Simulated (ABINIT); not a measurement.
Two runs on SiC (Moissanite).

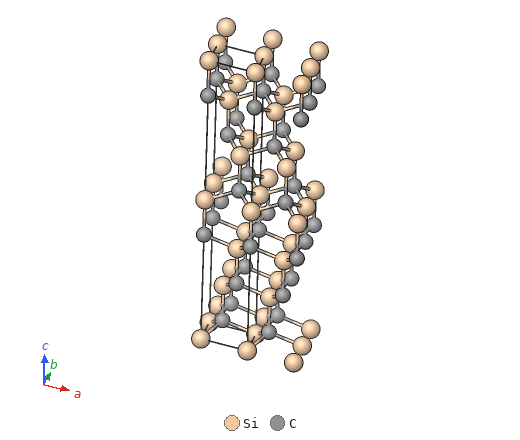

The structure (silicon light orange, carbon grey). Bonds to atoms that aren't drawn are left out. 2×2×1 cells are drawn. Some periodic images of atoms are drawn too.

Symmetry: P6_3mc, No. 186, hexagonal system. The conventional cell has a = 3.081 Å, b = 3.081 Å, c = 15.125 Å, α = 90.00°, β = 90.00°, γ = 120.00°. Si has 4 C at 1.88 to 1.90 Å nearest. Nearest to Si lie 4 C at 1.89 Å. Nearest to C lie 4 Si at 1.88 to 1.89 Å. Nearest to C lie 4 Si at 1.89 Å. Nearest to C lie 4 Si at 1.89 to 1.90 Å. Farther neighbours are not listed.

```xyz
12
Lattice="3.0810 0.0000 0.0000 -1.5405 2.6682 0.0000 0.0000 0.0000 15.1248" Properties=species:S:1:pos:R:3 pbc="T T T"
Si    0.0000    0.0000    0.0000
Si    0.0000    0.0000    7.5624
Si    0.0000    1.7788    2.5168
Si    1.5405    0.8894   10.0792
Si    1.5405    0.8894    5.0350
Si    0.0000    1.7788   12.5974
C     0.0000    1.7788    0.6231
C     1.5405    0.8894    8.1855
C     1.5405    0.8894    3.1460
C     0.0000    1.7788   10.7084
C     0.0000    0.0000    5.6658
C     0.0000    0.0000   13.2282
```

The cell and positions come from the Crystallography Open Database and are kept as given unless a step says otherwise.

The first (ABINIT, G0W0 on PBE, norm-conserving files, 3×3×1 mesh, 235 bands, screening to 155.1 eV, Godby-Needs plasmon pole) moved the gap on the mesh from 2.81 eV to 3.47 eV.

Question: What gap does the second give (ABINIT, evGW0 on PBE, norm-conserving files, 3×3×1 mesh, 235 bands, screening to 155.1 eV, Godby-Needs plasmon pole, carried to self-consistency)?

3.54 eV, that is +0.07 eV from the first. Updating the levels in G widens the gap a little.

A denser mesh or path gives a starting gap of 2.01 eV: the GW mesh misses a band edge, so its gaps are not the fundamental one.

The 3×3×1 mesh is coarse for this cell, which bears on the long-range parts of exchange and screening.

Measured cost of this study's runs, whether or not they are used above (ABINIT, PBE, SiC, 12 atoms, cutoff 37 Ha), on shared hosts:

| run | k-mesh | bands | screening cutoff | frequencies | hardware | runs | wall time |
| --- | --- | --- | --- | --- | --- | --- | --- |
| SCF | 6×6×2 | – | – | – | 8 MPI ranks of Arm Neoverse V1 | 1 | 31 s |
| states at fixed density | 3×3×1 | 257 | – | – | 3 MPI ranks × 2 threads of Arm Neoverse V1 | 1 | 82 s |
| screening | 3×3×1 | 235 | 5.7 Ha | plasmon pole | 8 MPI ranks of Arm Neoverse V1 | 1 | 40 s |
| G0W0 self-energy | 3×3×1 | 235 | 5.7 Ha | plasmon pole | 8 MPI ranks of Arm Neoverse V1 | 1 | 21 s |
| evGW0 self-energy, one cycle | 3×3×1 | 235 | 5.7 Ha | plasmon pole | 8 MPI ranks of Arm Neoverse V1 | 3 | 3.5 to 3.6 min each |

Each time is that of one step. Some steps read the files of earlier runs, which need not all be listed here.

[Paths, hosts, dates, memory and timing lines, banners, echoed tables and standing remarks are left out of the program output.]

[Logs are printed without paths, hosts, clocks, repeated set-up lines and the standing remarks that a program may print on its own settings, such as how far it seeks lower states.]

[Runs of the session that timed out or met a known fault of the program may be left out.]

[Hosts, paths, dates, database ids (printed as entryN), source tags and the programs' standing remarks are cut or masked in the printed files.]

[G0W0 gaps are taken among the corrected bands and points alone; a level outside them can change the order at an edge.]

[Where the unnamed code stands beside ABINIT at settings called matched, ABINIT's density can come from a denser mesh and the files from another edition; pairs whose starting gaps differed by over 0.03 eV were left out, so agreement reads better than it is.]
